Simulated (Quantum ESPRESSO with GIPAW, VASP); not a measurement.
# 35Cl shieldings across crystals: VASP against gipaw.x

The database entry behind the starting cell differs from later determinations by our own check (an axis about 0.4 % short against later determinations), so it need not match the best structure at ambient conditions.

Calculated isotropic shieldings of 35Cl with PBE on the same structures, by gipaw.x (a patched development version of Quantum ESPRESSO, pslibrary recipes); cores included, no shape term, no spin-orbit coupling.

```csv
crystal and site,σ gipaw.x (ppm)
"NaCl (Fm-3m), Cl1",964.3
"LiCl (Fm-3m), Cl1",911.5
"KCl (Fm-3m), Cl2",903.8
"RbCl (Fm-3m), Cl2",858.5
"SrCl2 (Fm-3m), Cl2",737.5
```

Q: How do VASP's shieldings compare, and is the difference a constant?

| crystal and site | σ VASP (ppm) | VASP less gipaw.x (ppm) | VASP dataset |
| --- | --- | --- | --- |
| NaCl (Fm-3m), Cl1 | 965.8 | +1.5 | Cl |
| LiCl (Fm-3m), Cl1 | 913.7 | +2.3 | Cl |
| KCl (Fm-3m), Cl2 | 905.8 | +2.0 | Cl |
| RbCl (Fm-3m), Cl2 | 861.6 | +3.1 | Cl |
| SrCl2 (Fm-3m), Cl2 | 742.0 | +4.5 | Cl |

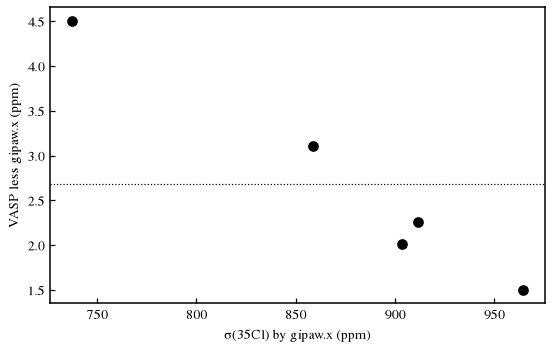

The difference between the programs against the shielding; the dotted line is its mean.

VASP lies +2.7 ppm from gipaw.x on average, with a scatter of 1.1 ppm r.m.s. over a range of 227 ppm; a straight line through the pairs has slope 0.986. The slope accounts for most of that scatter: about the line it is 0.2 ppm. The farthest from the mean is SrCl2 (Fm-3m), Cl2, by +1.8 ppm.

Wall times in the study that this comes from, which may hold more runs than are used here (PBE), on shared hosts:

| program | run | formula | atoms | k-mesh | cutoff | hardware | runs | wall time |
| --- | --- | --- | --- | --- | --- | --- | --- | --- |
| Quantum ESPRESSO's pw.x | SCF | RbCl | 2 | 6×6×6 | 55 Ry | 2 MPI ranks of Arm Neoverse V2 | 1 | 11 s |
| Quantum ESPRESSO's gipaw.x | NMR shieldings | RbCl | 2 | 6×6×6 | 55 Ry | 2 MPI ranks of Arm Neoverse V2 | 1 | 90 s |
| VASP | NMR shieldings and field gradients | RbCl | 2 | 6×6×6 | 370 eV | 4 MPI ranks of Intel Xeon Platinum 8559C (Emerald Rapids) | 1 | not given |
| Quantum ESPRESSO | SCF | SrCl2 | 3 | 5×5×5 | 55 Ry | 4 MPI ranks of Intel Xeon 6975P-C (Granite Rapids) | 1 | 8.8 s |
| Quantum ESPRESSO's gipaw.x | NMR shieldings | SrCl2; KCl; NaCl | 2 to 3 | 5×5×5 to 7×7×7 | 55 Ry to 75 Ry | 4 MPI ranks of Intel Xeon 6975P-C (Granite Rapids) | 3 | 27 to 55 s each |
| VASP | NMR shieldings and field gradients | SrCl2 | 3 | 6×6×6 | 370 eV | 4 MPI ranks of AMD EPYC 9R14 (Zen 4) | 1 | not given |
| Quantum ESPRESSO's pw.x | SCF | LiCl | 2 | 7×7×7 | 55 Ry | 4 MPI ranks of AMD EPYC 7R43 (Zen 3) | 1 | 6.5 s |
| Quantum ESPRESSO's gipaw.x | NMR shieldings | LiCl | 2 | 7×7×7 | 55 Ry | 4 MPI ranks of AMD EPYC 7R43 (Zen 3) | 1 | 37 s |
| VASP | NMR shieldings and field gradients | LiCl | 2 | 8×8×8 | 700 eV | 4 MPI ranks of Intel Xeon Platinum 8375C at 2.90GHz (Ice Lake) | 1 | not given |
| Quantum ESPRESSO's pw.x | SCF | KCl; NaCl | 2 | 6×6×6 to 7×7×7 | 55 Ry to 75 Ry | 4 MPI ranks of Intel Xeon 6975P-C (Granite Rapids) | 2 | 5.7 to 9.3 s each |
| VASP | NMR shieldings and field gradients | KCl; NaCl | 2 | 6×6×6 | 370 eV | 4 MPI ranks of AMD EPYC 7R43 (Zen 3) | 2 | not given |

Each time is that of one step. Some steps read the files of earlier runs, which need not all be listed here.

[Logs are printed without paths, hosts, clocks, repeated set-up lines and the standing remarks that a program may print on its own settings, such as how far it seeks lower states.]

[Hosts, paths, dates, database ids (printed as entryN), source tags and the programs' standing remarks are cut or masked in the printed files.]

[This study's Quantum ESPRESSO runs used a patched development version (8.0dev).]
